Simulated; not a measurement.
## Where V_Cs puts its levels in the gap of CsH (Fm-3m)

Aim: at which Fermi levels does V_Cs in CsH (Fm-3m) change its charge? The model is a cell of 54 host atoms with 1 Cs taken out.

Main program and level: unnamed code; place-levels on HSE06 runs: charge-transition levels and formation energies with image-charge correction and potential alignment at the atomic sites.

In doubt: the hybrid run may have settled on a false gap or state (in some of the runs), so the values of those runs are not to be relied on; a hybrid run on one k-point (in some of the runs), which bears on gaps, levels and energies.

## Step 1: Set-up

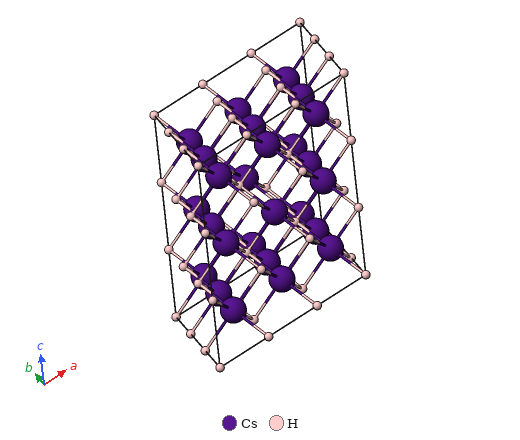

The starting structure, seen slightly off an axis (caesium purple, hydrogen pink). Bonds to atoms that aren't drawn are left out. Some periodic images of atoms are drawn too.

The cell holds 53 atoms: 26 Cs and 27 H. Cell: a = 13.257 Å, b = 13.257 Å, c = 13.257 Å, α = 60.0°, β = 60.0°, γ = 60.0°. It derives from CsH (space group Fm-3m). Nearest the centre at fractional (0.667, 0.667, 0.333): H28 at 3.12 Å, H32 at 3.12 Å, H44 at 3.12 Å, H34 at 3.12 Å, H50 at 3.12 Å, H46 at 3.12 Å, Cs35 at 4.42 Å, Cs47 at 4.42 Å.

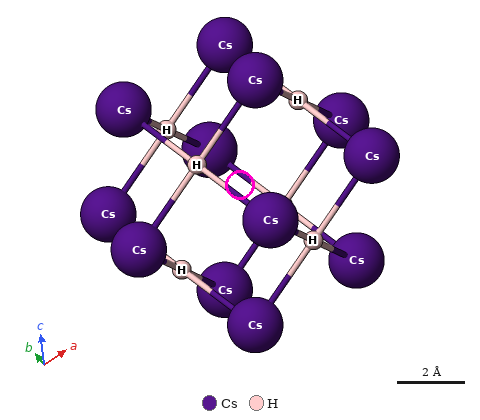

The atoms within 5 Å of the centre. A ring marks the centre wherever it is empty.

Structure file:

```xyz
53
Lattice="0.0000 9.3743 9.3743 9.3743 0.0000 9.3743 9.3743 9.3743 0.0000" Properties=species:S:1:pos:R:3 pbc="T T T"
Cs    0.0000    0.0000    0.0000
H     3.1248    3.1248    3.1248
Cs    3.1248    3.1248    0.0000
H     6.2495    6.2495    3.1248
Cs    6.2495    6.2495    0.0000
H     9.3743    9.3743    3.1248
Cs    3.1248    0.0000    3.1248
H     6.2495    3.1248    6.2495
Cs    6.2495    3.1248    3.1248
H     9.3743    6.2495    6.2495
Cs    9.3743    6.2495    3.1248
H    12.4991    9.3743    6.2495
Cs    6.2495    0.0000    6.2495
H     9.3743    3.1248    9.3743
Cs    9.3743    3.1248    6.2495
H    12.4991    6.2495    9.3743
Cs   12.4991    6.2495    6.2495
H    15.6238    9.3743    9.3743
Cs    0.0000    3.1248    3.1248
H     3.1248    6.2495    6.2495
Cs    3.1248    6.2495    3.1248
H     6.2495    9.3743    6.2495
Cs    6.2495    9.3743    3.1248
H     9.3743   12.4991    6.2495
Cs    3.1248    3.1248    6.2495
H     6.2495    6.2495    9.3743
Cs    6.2495    6.2495    6.2495
H     9.3743    9.3743    9.3743
Cs    9.3743    9.3743    6.2495
H    12.4991   12.4991    9.3743
Cs    6.2495    3.1248    9.3743
H     9.3743    6.2495   12.4991
Cs    9.3743    6.2495    9.3743
H    12.4991    9.3743   12.4991
Cs   12.4991    9.3743    9.3743
H    15.6238   12.4991   12.4991
Cs    0.0000    6.2495    6.2495
H     3.1248    9.3743    9.3743
Cs    3.1248    9.3743    6.2495
H     6.2495   12.4991    9.3743
Cs    6.2495   12.4991    6.2495
H     9.3743   15.6238    9.3743
Cs    3.1248    6.2495    9.3743
H     6.2495    9.3743   12.4991
Cs    6.2495    9.3743    9.3743
H     9.3743   12.4991   12.4991
Cs    9.3743   12.4991    9.3743
H    12.4991   15.6238   12.4991
Cs    6.2495    6.2495   12.4991
H     9.3743    9.3743   15.6238
H    12.4991   12.4991   15.6238
Cs   12.4991   12.4991   12.4991
H    15.6238   15.6238   15.6238
```

Known beforehand: the electronic dielectric constant, 3.30, and the static one, 9.67, from a response run on this crystal (DFPT, PBEsol) at that run's own cell.

The cell's shortest repeat is 13.3 Å.

## Step 2: Charge states

Levels follow from differences of total energies between charge states.

The cell holds 1 electron more than the neutral one, with a uniform background that keeps it neutral on the whole.

One state's input; the others differ in charge, spin, start and seed, and in occupations where the table says so.

Contents of qm1.ideal/input.yaml:

```yaml
crystal:
  lattice:
    - [0.0, 3.12476527, 3.12476527]
    - [3.12476527, 0.0, 3.12476527]
    - [3.12476527, 3.12476527, 0.0]
  atoms:
    - { symbol: Cs, position: [0.0, 0.0, 0.0] }
    - { symbol: H, position: [0.5, 0.5, 0.5] }
  supercell: [3, 3, 3]
  defects: [{ vacancy: 50 }]
total_charge: -1
basis:
  ecutwfc: 420
  xc_grid: 2
hamiltonian:
  xc: pbesol
kpoints:
  mp_grid: { grid: [1, 1, 1] }
scf:
  occupations: { method: fermi_dirac, width: 0.01 }
  max_iter: 60
output:
  forces: true
  charged_corrections:
    epsilon: 3.3
    static_epsilon: 9.67
    defect_position: [0.666667, 0.666667, 0.333333]
  eigenvalues: true
checkpoint:
  write: "../qm1.ideal.run"
  compress: false
  write_wavefunctions: false
  write_every: 100000
```

Started as:

```console
dft run input.yaml --threads 4 --pin off --max-ram 9420MiB --backend cpu --events-out ev --progress --plain --runs-dir out
```

Exact exchange opens the gap and lessens the self-interaction that spreads bound carriers; this run is a single point, since a relaxation would cost many times more.

The run of this state that the levels use, under HSE06:

Contents of qm1.hyb/input.yaml:

```yaml
crystal:
  checkpoint: "../qm1.relax.run"
  host: checkpoint
total_charge: -1
basis:
  ecutwfc: 420
  xc_grid: 2
hamiltonian:
  xc: hse06
kpoints:
  mp_grid: { grid: [1, 1, 1] }
scf:
  occupations: { method: fixed }
  max_iter: 60
output:
  forces: true
  charged_corrections:
    epsilon: 3.3
    static_epsilon: 9.67
    defect_position: [0.666667, 0.666667, 0.333333]
  eigenvalues: true
  eigenstates: { localisation: true }
  populations: true
checkpoint:
  read: "../qm1.relax.run"
  write: "../qm1.hyb.run"
  compress: false
  write_wavefunctions: false
  write_every: 100000
```

First single points under PBEsol at the zone centre alone; times on 4 threads of Arm Neoverse V1, shared host:

| charge | moment (μB) | occupations | outcome | time |
| --- | --- | --- | --- | --- |
| −1 | 0 | fermi-dirac | converged | 9.2 s |
| 0 | 1 | fermi-dirac | converged | 22 s |

Relaxations under PBEsol at the zone centre alone; times on 4 threads of Arm Neoverse V1, shared host:

| charge | moment (μB) | occupations | outcome | steps | largest displacement against the far atoms (Å) | time |
| --- | --- | --- | --- | --- | --- | --- |
| −1 | 0 | fixed | converged | 4 | 0.25 | 28 s |
| 0 | 1 | fixed | converged | 5 | 0.31 | 2.3 min |

Single points under HSE06 at the zone centre alone; times on 4 threads of Arm Neoverse V1, shared host:

| charge | moment (μB) | occupations | outcome | time |
| --- | --- | --- | --- | --- |
| −1 | 0 | fixed | converged | 1.9 min |
| 0 | 1 | fixed | converged | 6.4 min |

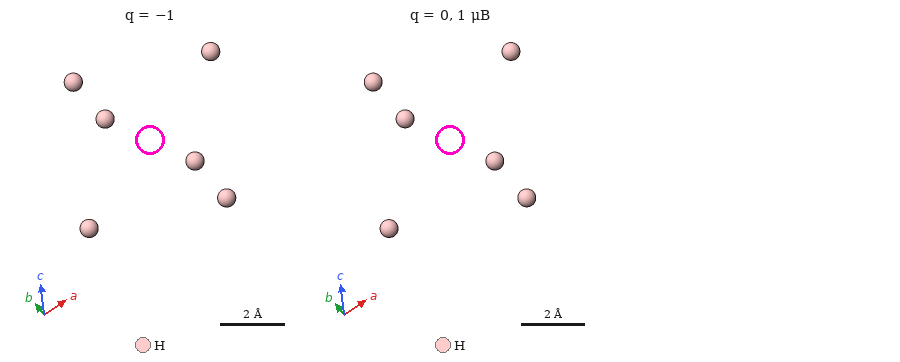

The structures near the centre after relaxation with PBEsol, by charge. A ring marks the centre wherever it is empty. Bonds to atoms that aren't drawn are left out.

Distances (Å) from the ideal centre to the nearest atoms after relaxation with PBEsol:

| charge | moment (μB) | 1. | 2. | 3. | 4. | 5. | 6. |
| --- | --- | --- | --- | --- | --- | --- | --- |
| −1 | 0 | H 3.37 | H 3.37 | H 3.37 | H 3.38 | H 3.38 | H 3.38 |
| 0 | 1 | H 3.43 | H 3.43 | H 3.43 | H 3.43 | H 3.44 | H 3.44 |

## Step 3: Levels against the band edges, PBEsol, the zone centre alone

Contents of levels.ideal.yaml:

```yaml
host:
  run: host.ideal.run
states: [qm1.ideal.run, q0_M1.ideal.run]
chemical_potentials:
  Cs:
    energy: -5585.796162
    dataset: <sha256 of the dataset>
```

Started as:

```console
dft place-levels levels.ideal.yaml -- --threads 4 --pin off --max-ram 9420MiB
```

Numbers of over 12 decimals in the logs are rounded to 6 here.

Output:

```text
(0/-1) 0.224 eV above the valence edge, 1.858 eV under the conduction edge; its two readings part by 0.005 eV
formation energy of charge 0: +3.207 eV with the Fermi level at the valence edge
formation energy of charge -1: +3.431 eV with the Fermi level at the valence edge
  edges by pbesol, gap 2.082 eV; the host is sampled to repeats of 13.26 Å
[... the lines on each state left out ...]
```

Elapsed: 0.09 s, on 4 threads of Arm Neoverse V1, shared host.

Under PBEsol the gap is 2.08 eV, (0/−1) 0.22 eV.

## Step 4: Levels against the band edges, PBEsol, the zone centre alone

levels.relax.yaml is levels.ideal.yaml with these lines changed:

```diff
-  run: host.ideal.run
-states: [qm1.ideal.run, q0_M1.ideal.run]
+  run: host.relax.run
+states: [qm1.relax.run, q0_M1.relax.run]
```

Started as:

```console
dft place-levels levels.relax.yaml -- --threads 4 --pin off --max-ram 9420MiB
```

Output:

```text
(0/-1) 0.000 eV above the valence edge (-0.176 eV without the band-filling correction), 2.082 eV under the conduction edge
formation energy of charge 0: +2.692 eV with the Fermi level at the valence edge
formation energy of charge -1: +2.692 eV with the Fermi level at the valence edge
  edges by pbesol, gap 2.082 eV; the host is sampled to repeats of 13.26 Å
[... the lines on each state left out ...]
```

It took 0.09 s on 4 threads of Arm Neoverse V1, shared host.

Under PBEsol the gap is 2.08 eV, (0/−1) 0.00 (with band filling) eV.

## Step 5: place-levels, PBEsol, one point at (¼, ¼, ¼)

The energy is taken again at one point at (¼, ¼, ¼), on the same structure.

qm1.quarter/input.yaml, as its differences from qm1.hyb/input.yaml of step 2:

```diff
@@ -8,5 +8,5 @@
 hamiltonian:
-  xc: hse06
+  xc: pbesol
 kpoints:
-  mp_grid: { grid: [1, 1, 1] }
+  mp_grid: { grid: [1, 1, 1], shift: [0.25, 0.25, 0.25] }
 scf:
@@ -25,3 +25,3 @@
   read: "../qm1.relax.run"
-  write: "../qm1.hyb.run"
+  write: "../qm1.quarter.run"
   compress: false
```

Run time: 24 s. Hardware: 4 threads; peak memory 2 GiB.

levels.quarter.yaml is levels.relax.yaml with these lines changed:

```diff
-  run: host.relax.run
-states: [qm1.relax.run, q0_M1.relax.run]
+  run: host.quarter.run
+states: [qm1.quarter.run, q0_M1.quarter.run]
+geometry_from:
+  qm1.quarter.run: qm1.relax.run
+  q0_M1.quarter.run: q0_M1.relax.run
```

Started as:

```console
dft place-levels levels.quarter.yaml -- --threads 4 --pin off --max-ram 9420MiB
```

Output:

```text
(0/-1) 0.022 eV above the valence edge, 2.048 eV under the conduction edge
formation energy of charge 0: +2.624 eV with the Fermi level at the valence edge
formation energy of charge -1: +2.646 eV with the Fermi level at the valence edge
  edges by pbesol, gap 2.070 eV; the host is sampled to repeats of 13.26 Å
[... the lines on each state left out ...]
```

The job ended after 0.15 s (4 threads of Arm Neoverse V1, shared host).

Under PBEsol the gap is 2.07 eV, (0/−1) 0.02 eV; the stage before (PBEsol, at other k-points) gave a gap of 2.08 eV and levels within 0.02 eV of these.

## Step 6: place-levels, PBEsol, a 2×2×2 shifted mesh

The energy is taken again at a 2×2×2 shifted mesh, on the same structure.

Contents of qm1.mesh/input.yaml:

```yaml
crystal:
  checkpoint: "../qm1.relax.run"
  host: checkpoint
total_charge: -1
basis:
  ecutwfc: 420
  xc_grid: 2
hamiltonian:
  xc: pbesol
kpoints:
  mp_grid: { grid: [2, 2, 2], shift: [0.5, 0.5, 0.5] }
scf:
  occupations: { method: fixed }
  max_iter: 60
output:
  forces: true
  charged_corrections:
    epsilon: 3.3
    static_epsilon: 9.67
    defect_position: [0.666667, 0.666667, 0.333333]
  eigenvalues: true
checkpoint:
  read: "../qm1.relax.run"
  write: "../qm1.mesh.run"
  compress: false
  write_wavefunctions: false
  write_every: 100000
```

Wall time 89 s (4 threads); peak memory 5.2 GiB; 5.8 min of CPU time.

levels.mesh.yaml is levels.quarter.yaml with these lines changed:

```diff
-  run: host.quarter.run
-states: [qm1.quarter.run, q0_M1.quarter.run]
+  run: host.mesh.run
+states: [qm1.mesh.run, q0_M1.mesh.run]
-  qm1.quarter.run: qm1.relax.run
-  q0_M1.quarter.run: q0_M1.relax.run
+  qm1.mesh.run: qm1.relax.run
+  q0_M1.mesh.run: q0_M1.relax.run
```

Started as:

```console
dft place-levels levels.mesh.yaml -- --threads 4 --pin off --max-ram 9420MiB
```

Output:

```text
(0/-1) 0.064 eV above the valence edge, 1.998 eV under the conduction edge
formation energy of charge 0: +2.557 eV with the Fermi level at the valence edge
formation energy of charge -1: +2.621 eV with the Fermi level at the valence edge
  edges by pbesol, gap 2.062 eV; the host is sampled to repeats of 26.51 Å
[... the lines on each state left out ...]
```

Elapsed: 0.14 s, on 4 threads of Arm Neoverse V1, shared host.

Under PBEsol the gap is 2.06 eV, (0/−1) 0.06 eV; the stage before (PBEsol, at other k-points) gave a gap of 2.07 eV and levels within 0.04 eV of these.

## Step 7: Another choice

The levels are placed again with one choice changed, to see how much they rest on it.

levels.mesh.try.yaml is levels.mesh.yaml with these lines changed:

```diff
+epsilon: 3.3
+static_epsilon: 3.3
```

Started as:

```console
dft place-levels levels.mesh.try.yaml -- --threads 4 --pin off --max-ram 9420MiB
```

Output:

```text
(0/-1) 0.299 eV above the valence edge, 1.763 eV under the conduction edge
formation energy of charge 0: +2.557 eV with the Fermi level at the valence edge
formation energy of charge -1: +2.856 eV with the Fermi level at the valence edge
  edges by pbesol, gap 2.062 eV; the host is sampled to repeats of 26.51 Å
[... the lines on each state left out ...]
```

The job ended after 0.14 s (4 threads of Arm Neoverse V1, shared host).

The change: the electronic dielectric constant for relaxed ions.

Levels in eV above the valence top; the changed ones are not the defect's:

|  | gap (eV) | (0/−1) |
| --- | --- | --- |
| changed | 2.06 | 0.30 |
| as set up | 2.06 | 0.06 |

The largest shift is 0.24 eV.

## Step 8: place-levels, PBEsol, a 2×2×2 Γ-centred mesh

The energy is taken again at a 2×2×2 Γ-centred mesh, on the same structure.

qm1.mesh0/input.yaml, as its differences from qm1.mesh/input.yaml of step 6:

```diff
@@ -10,3 +10,3 @@
 kpoints:
-  mp_grid: { grid: [2, 2, 2], shift: [0.5, 0.5, 0.5] }
+  mp_grid: { grid: [2, 2, 2] }
 scf:
@@ -23,3 +23,3 @@
   read: "../qm1.relax.run"
-  write: "../qm1.mesh.run"
+  write: "../qm1.mesh0.run"
   compress: false
```

The job ended after 93 s (4 threads; peak memory 7.1 GiB; 6.1 min of CPU time).

Contents of levels.mesh0.yaml:

```yaml
host:
  run: host.mesh0.run
states: [qm1.mesh0.run, q0_M1.mesh0.run]
geometry_from:
  qm1.mesh0.run: qm1.relax.run
  q0_M1.mesh0.run: q0_M1.relax.run
chemical_potentials:
  Cs:
    energy: -5585.796162
    dataset: <sha256 of the dataset>
```

Started as:

```console
dft place-levels levels.mesh0.yaml -- --threads 4 --pin off --max-ram 9420MiB
```

Output:

```text
(0/-1) 0.057 eV above the valence edge, 2.005 eV under the conduction edge
formation energy of charge 0: +2.563 eV with the Fermi level at the valence edge
formation energy of charge -1: +2.620 eV with the Fermi level at the valence edge
  edges by pbesol, gap 2.062 eV; the host is sampled to repeats of 26.51 Å
[... the lines on each state left out ...]
```

Elapsed: 0.16 s, on 4 threads.

Under PBEsol the gap is 2.06 eV, (0/−1) 0.06 eV.

## Step 9: Levels against the band edges, HSE06

A charged cell interacts with its images and the background, and its potential has another zero than the host's. place-levels removes the first by a point-charge model, screened by the static dielectric constant since the ions have relaxed around the charge, and the second by comparing potentials at atoms far from the defect.

The host is a run of the defect-free crystal in the same cutoffs, grids and k-points, so that basis and sampling errors cancel in part in the differences. The host is run in a cell of 2 atoms on a matching mesh. Its band edges are searched through the zone by a band path, so the gap is smaller than, or equal to, that on the mesh. Chemical potentials are energies per atom of Cs (bcc), run with the same functional and cutoff.

Contents of levels.hyb.yaml:

```yaml
host:
  run: host.hyb.run
states: [qm1.hyb.run, q0_M1.hyb.run]
geometry_from:
  qm1.hyb.run: qm1.relax.run
  q0_M1.hyb.run: q0_M1.relax.run
chemical_potentials:
  Cs:
    energy: -5675.705905
    dataset: <sha256 of the dataset>
```

Started as:

```console
dft place-levels levels.hyb.yaml -- --threads 4 --pin off --max-ram 9420MiB
```

Output:

```text
[...]
formation energy of charge 0: +3.237 eV with the Fermi level at the valence edge
formation energy of charge -1: +3.237 eV with the Fermi level at the valence edge
  edges by hse06, gap 3.196 eV; the host is sampled to repeats of 13.26 Å
  the defect's cells are sampled to repeats of 13.26 Å, like sampling
  charge 0: +0.000 eV for its dipole among its images, +0.000 omitted
  charge -1: -148001.0887 eV with its correction of +0.462 eV, at epsilon 9.67, aligned at sites: -0.2794 eV, mean over 21 atomic sites at or beyond 6.63 Å from the defect at [0.6667, 0.6667, 0.3333], with +0.000000 for the charge's moments and without [...]
  of the host: a hybrid's levels can ripple along a path where its exchange mesh is coarse, and an extremum then takes the crest, of which none of its warnings tells: converge the edges in the exchange mesh (kpoints.mp_grid)
  of states[1] (q0_M1.hyb.run): its only k-point is the zone centre, where a defect's energies can be off by tenths of an eV or more: see "From the zone centre to a mesh" in the quickstart; [...]
  of states[0] (qm1.hyb.run): how wide its charge is, is not read beside other atoms or cores, and a band state would take no correction. [...]
```

Wall time 0.16 s (4 threads).

Under HSE06 the gap is 3.20 eV, (0/−1) 0.00 (with band filling) eV; the stage before (PBEsol, at other k-points) gave a gap of 2.06 eV and levels within 0.06 eV of these.

Levels between the charges placed, in eV above the valence top:

|  | gap (eV) | (0/−1) |
| --- | --- | --- |
| HSE06 | 3.20 | 0.00 |

Corrections by state:

| charge | moment (μB) | image terms and alignment (eV) | band filling (eV) | ε used | over the lowest of its charge, as the program ranks them, band filling apart (eV) |
| --- | --- | --- | --- | --- | --- |
| 0 | 1.0 | 0.000 | -0.057 | - | 0.000 |
| −1 | 0.0 | 0.462 | - | 9.67 | 0.000 |

From the program's caveats on the states, each cut to its opening words:

- charge 0 (1 μB), −1: its only k-point is the zone centre, where a defect's energies can be off by tenths of an eV or more
- charge 0 (1 μB): a band-filling correction moves a carrier to the host's band edge, which changes its energy by -0.057 eV
- charge 0 (1 μB), −1: its alignment with the host at atomic sites is doubtful: the cell is too small to show whether the defect's potential has decayed: take a larger one
- charge 0 (1 μB): flagged: gap may close across zone
- charge 0 (1 μB): flagged: stability check not made
- charge −1: how wide its charge is, is not read beside other atoms or cores, and a band state would take no correction

The host's formation energy from the elements is -0.182 eV per atom; it sets how far the chemical potentials can move.

(Continued in part 2 of 2.)

[Logs are printed without paths, hosts, clocks, repeated set-up lines and the standing remarks that a program may print on its own settings, such as how far it seeks lower states.]

[Hosts, paths, dates, database ids (printed as entryN), source tags and the programs' standing remarks are cut or masked in the printed files.]

[Where a table of states has a column of steps, it counts the stored structures, which are thinned; the runs took as many ionic steps or more.]

[A defect's name tells the site on which it was built; relaxed atoms can leave that site.]

[For some hosts the program warned that the k-mesh of the response run may be too coarse for force constants and the static dielectric constant; such warnings are not shown here.]
